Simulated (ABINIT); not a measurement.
# BaS: shift of the fundamental gap against temperature, fitted and tested on a withheld row

System: BaS, 1 Ba and 1 S in the cell, space group Fm-3m. Cell as run: a = 4.444, b = 4.444, c = 4.444 Å, angles 60.0, 60.0, 60.0°, 2 atoms. From the study “Zero-point renormalisation of the gap of BaS by perturbation theory”.

Method: DFT LDA, scalar-relativistic, plane waves, PseudoDojo norm-conserving pseudopotentials (ABINIT 10.8.3). Settings shared by all rows: cutoff 28.5 Ha, 24×24×24 k-mesh, fixed occupations, 4×4×4 q-mesh, fine mesh 24×24×24, 18 bands, sternheimer 1, zcut 0.01 eV, froehlich correction on. The Fröhlich pole makes the plain sum converge as a + b/N at large N. The last two meshes, N = 16 and 24, extrapolate to a = -101 meV, against -117 meV with the analytic term on the densest mesh; coarser meshes do not yet follow the law. Without the analytic Fröhlich term at the zone centre the densest mesh gives -71 meV against -117 meV with it. The difference is the size of the analytic term on this mesh. Spin–orbit coupling is left out, which can shift and split bands of the heavier elements.

Non-adiabatic Allen-Heine-Cardona theory, fixed cell.

Results; the value marked ? is withheld:

```tsv
temperature (K)	shift of the fundamental gap (meV)
0	-117
100	-122
200	-149
300	-184
400	-223
500	-262
600	?
700	-344
800	-387
```

What shift of the fundamental gap should the row at temperature = 600 K hold? Fit a suitable law to the other rows.

**Law.** In a one-oscillator model the gap shift follows the Bose–Einstein number n = 1/(exp(Θ/T) − 1). A scan over Θ on the fitted rows gives the least misfit at Θ = 350 K, and the rest is a straight line in n. In symbols, ΔE = c0 + c1 n, with shift of the fundamental gap in meV.

**Fit.** Least squares on 8 rows: the means are 0.719822 for n and -223.5 for the value; the sums about the means are Sxx = 3.2849 and Sxy = -484.592. So c1 = Sxy/Sxx = -147.52 and c0 = -223.5 − c1 × 0.719822 = -117.31.

```tsv
temperature (K)	n	computed	fit	computed − fit
0	0	-117	-117.3	0.3
100	0.031138	-122	-121.9	-0.1
200	0.21032	-149	-148.3	-0.7
300	0.45223	-184	-184.0	0.0
400	0.71486	-223	-222.8	-0.2
500	0.98643	-262	-262.8	0.8
700	1.5415	-344	-344.7	0.7
800	1.8221	-387	-386.1	-0.9
```

An adiabatic single oscillator would have c0 = c1/2 = -73.8 meV; the fit has c0 = -117 meV. The two need not agree: several modes take part, and in a polar crystal a non-adiabatic part adds to the shift at all temperatures.

**Prediction.** At temperature = 600 K, n = 1.2626, so the law predicts -303.6 meV. The computed value is -303 meV, within one unit of its last digit of the prediction. The row lies between fitted rows, so this is an interpolation. The miss is of the size of the rounding of the printed values.

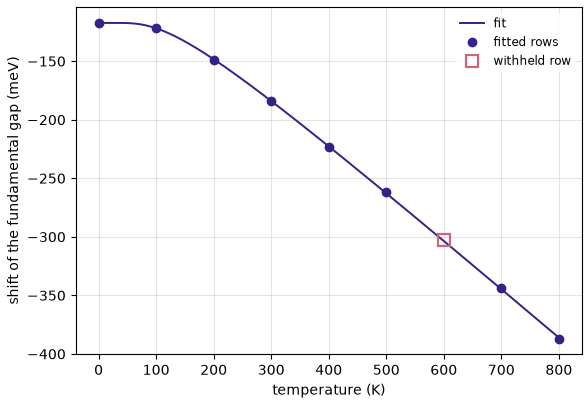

The rows, the fitted law and the withheld row.

Wall times in the study that this comes from, which may hold more runs than are used here (ABINIT, LDA, BaS, 2 atoms, cutoff 28.5 Ha, q-mesh 4×4×4), all on 4 MPI ranks of Arm Neoverse N1, shared host:

| run | k-mesh | dense mesh | wall time |
| --- | --- | --- | --- |
| phonons and first-order potentials by linear response | 8×8×8 | – | 1.7 h |
| electron-phonon self-energy | 24×24×24 | 24×24×24 | 5.5 min |

Each time is that of one step. Some steps read the files of earlier runs, which need not all be listed here.

[Launcher and loader lines and one remark on files are left out of these logs.]

[Logs are printed without paths, hosts, clocks, repeated set-up lines and the standing remarks that a program may print on its own settings, such as how far it seeks lower states.]

[Hosts, paths, dates, database ids (printed as entryN), source tags and the programs' standing remarks are cut or masked in the printed files.]
